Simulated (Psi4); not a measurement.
# HOF (hypofluorous acid) at SVWN5/aug-cc-pVTZ

What is the energy change on altering one bond length of HOF (hypofluorous acid) at SVWN5/aug-cc-pVTZ? 

The calculation is run with Psi4 1.11.

2 further runs of the same task are left out: 2 set aside as unsound or not needed.

**What was measured.**

From NIST CCCBDB; in doubt, as an older value, an estimate or one at odds with other calculations, for the gas: dipole moment 2.23 D.

How close the calculation comes is told below.

**1. The molecule**

The species is HOF (3 atoms), meant as a singlet with charge 0. SMILES: `OF`. The shape is that of a PBE0-D4/def2-TZVP optimisation.

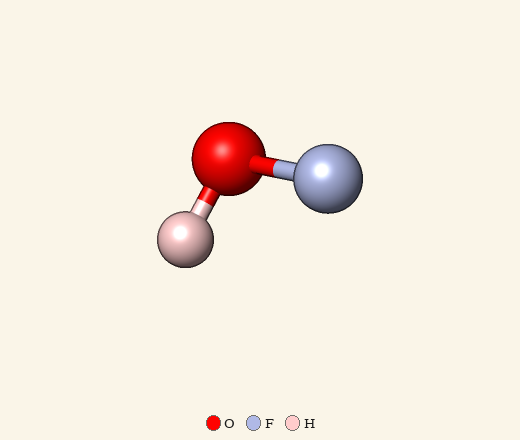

The structure, seen from a chosen angle (oxygen red, fluorine light blue, hydrogen pink).

**2. A single-point energy at SVWN5/aug-cc-pVTZ**

File input.inp:

```
memory 2200 MB

molecule {
  0 1
  O      0.81369717    -0.39748499     0.40880445
  F     -0.41934912     1.91735392    -0.02074919
  H     -0.39436694    -1.51986893    -0.38805526
  units bohr
  symmetry c1
}

set {
  basis aug-cc-pVTZ
  puream true
  e_convergence 1e-09
  d_convergence 1e-08
  scf_type pk
  dft_radial_points 99
  dft_spherical_points 590
}

E, wfn = energy("scf", dft_functional={"name": "SVWN5", "x_functionals": {"LDA_X": {}}, "c_functionals": {"LDA_C_VWN": {}}}, return_wfn=True)
```

Launch:

```bash
$ psi4 -i input.inp -o input.out -n 1
```

input.out (excerpt; [...] marks lines left out):

```text
[...]
  Running in c1 symmetry.
[...]
  Nuclear repulsion =   34.062701197293578
[...]
  Multiplicity = 1
[...]
  Nalpha       = 9
  Nbeta        = 9
[...]
    Number of basis functions: 115
[...]
   @RKS iter   1:  -174.35616553558910   -2.04382e-01   4.47939e-03 DIIS/ADIIS
[...]
   @RKS iter  10:  -174.44423541550509   -1.61720e-11   4.68875e-09 DIIS
[...]
    Orbital Energies [Eh]
    ---------------------
    Doubly Occupied:
       1A    -24.148646     2A    -18.720555     3A     -1.165973
       4A     -0.889741     5A     -0.543107     6A     -0.462499
       7A     -0.426545     8A     -0.337124     9A     -0.270606
[...]
  @RKS Final Energy:  -174.44423541550509
   => Energetics <=
    Nuclear Repulsion Energy =             34.0627011972935776
    One-Electron Energy =                -310.7611157827352599
    Two-Electron Energy =                 120.3271229837252179
    DFT Exchange-Correlation Energy =     -18.0729438137886262
    Empirical Dispersion Energy =           0.0000000000000000
    VV10 Nonlocal Energy =                  0.0000000000000000
    Total Energy =                       -174.4442354155050907
[...]
 Multipole Moments:
 ------------------------------------------------------------------------------------
     Multipole            Electronic (a.u.)      Nuclear  (a.u.)        Total (a.u.)
 ------------------------------------------------------------------------------------
 L = 1.  Multiply by 2.5417464519 to convert [e a0] to [Debye]
 Dipole X            :         -0.3484403           -0.0741923           -0.4226326
 Dipole Y            :          1.1172033           -1.7197104           -0.6025070
 Dipole Z            :          0.0000000           -0.0000000            0.0000000
 Magnitude           :                                                    0.7359572
[...]
```

Wall time 8.4 s (1 thread of Intel Xeon Platinum 8488C (Sapphire Rapids), shared host); peak memory 0.7 GiB.

**3. The distorted shape: energy and gradient at SVWN5/aug-cc-pVTZ**

File fho.xyz:

```xyz
3
FHO
O      0.526465    -0.121265     0.279571
F     -0.126035     1.103695     0.052261
H     -0.208690    -0.804280    -0.205350
```

File job.py:

```python
import psi4

psi4.set_memory('2200 MB')
psi4.set_num_threads(1)
psi4.core.set_output_file('fho.out', False)

with open('fho.xyz') as f:
    atoms = ''.join(f.readlines()[2:])
geom = psi4.geometry('0 1\n' + atoms + 'symmetry c1')

options = {'basis': 'aug-cc-pVTZ', 'reference': 'rks', 'puream': True, 'e_convergence': 1e-09, 'd_convergence': 1e-08, 'scf_type': 'pk', 'dft_radial_points': 99, 'dft_spherical_points': 590}
psi4.set_options(options)

result, w = psi4.gradient("scf", dft_functional={"name": "SVWN5", "x_functionals": {"LDA_X": {}}, "c_functionals": {"LDA_C_VWN": {}}}, molecule=geom, return_wfn=True)
print('gradient / Eh bohr^-1')
print(result.np.round(6))
print(f'energy = {w.energy():.10f} Eh')
```

Launch:

```bash
$ python job.py
```

fho.out (excerpt; [...] marks lines left out):

```text
[...]
  Running in c1 symmetry.
[...]
  Nuclear repulsion =   33.360956473488521
[...]
  Multiplicity = 1
[...]
  Nalpha       = 9
  Nbeta        = 9
[...]
    Number of basis functions: 115
[...]
   @RKS iter   1:  -174.35735543688668   -2.50753e-01   4.08237e-03 DIIS/ADIIS
[...]
   @RKS iter  10:  -174.43361056138593   -1.37277e-11   7.56972e-09 DIIS
[...]
    Orbital Energies [Eh]
    ---------------------
    Doubly Occupied:
       1A    -24.144402     2A    -18.727643     3A     -1.157829
       4A     -0.862123     5A     -0.526528     6A     -0.457524
       7A     -0.421948     8A     -0.330401     9A     -0.264495
[...]
  @RKS Final Energy:  -174.43361056138593
   => Energetics <=
    Nuclear Repulsion Energy =             33.3609564734885211
    One-Electron Energy =                -309.5188635866859954
    Two-Electron Energy =                 119.7404748520885676
    DFT Exchange-Correlation Energy =     -18.0161783002769944
    Empirical Dispersion Energy =           0.0000000000000000
    VV10 Nonlocal Energy =                  0.0000000000000000
    Total Energy =                       -174.4336105613859331
[...]
 Multipole Moments:
 ------------------------------------------------------------------------------------
     Multipole            Electronic (a.u.)      Nuclear  (a.u.)        Total (a.u.)
 ------------------------------------------------------------------------------------
 L = 1.  Multiply by 2.5417464519 to convert [e a0] to [Debye]
 Dipole X            :         -0.2753381           -0.1815633           -0.4569014
 Dipole Y            :          1.1633252           -1.8036094           -0.6402842
 Dipole Z            :          0.0000000            0.0000000            0.0000000
 Magnitude           :                                                    0.7865893
[...]
  -Total Gradient:
     Atom            X                  Y                   Z
    ------   -----------------  -----------------  -----------------
       1        0.057022324927     0.050873255810     0.000000000000
       2        0.002349773834    -0.005290326459     0.000000000000
       3       -0.059371084620    -0.045581970182    -0.000000000000
[...]
```

Standard output:

```text
gradient / Eh bohr^-1
[[ 0.057022  0.050873  0.      ]
 [ 0.00235  -0.00529   0.      ]
 [-0.059371 -0.045582 -0.      ]]
energy = -174.4336105614 Eh
```

It took 16 s on 1 thread of Intel Xeon Platinum 8488C (Sapphire Rapids), shared host; peak memory 0.7 GiB.

**4. Summary of results**

Level: SVWN5/aug-cc-pVTZ.

| quantity | value |
| --- | --- |
| first shape: total energy | -174.44424 Eh |
| first shape: dipole moment | 1.87 D |
| first shape: HOMO energy | -7.36 eV |
| first shape: LUMO energy | -3.19 eV |
| first shape: HOMO–LUMO gap | 4.17 eV |
| distorted shape: total energy | -174.43361 Eh |
| distorted shape: dipole moment | 2.00 D |
| distorted shape: HOMO energy | -7.20 eV |
| distorted shape: LUMO energy | -3.08 eV |
| distorted shape: HOMO–LUMO gap | 4.12 eV |
| distorted shape: largest force on an atom | 3.930 eV/Å |
| energy change with the O1–H3 bond stretched from 0.969 to 1.115 Å | 0.289 eV |

What this shows: With the O1–H3 bond stretched from 0.969 to 1.115 Å the energy rises by 0.29 eV (27.9 kJ/mol). The first shape isn't relaxed at this level, so the change isn't measured from a minimum. The measured dipole moment is 2.23 D (NIST CCCBDB; in doubt, as an older value, an estimate or one at odds with other calculations); the computed value is 0.36 D (16 %) too low.
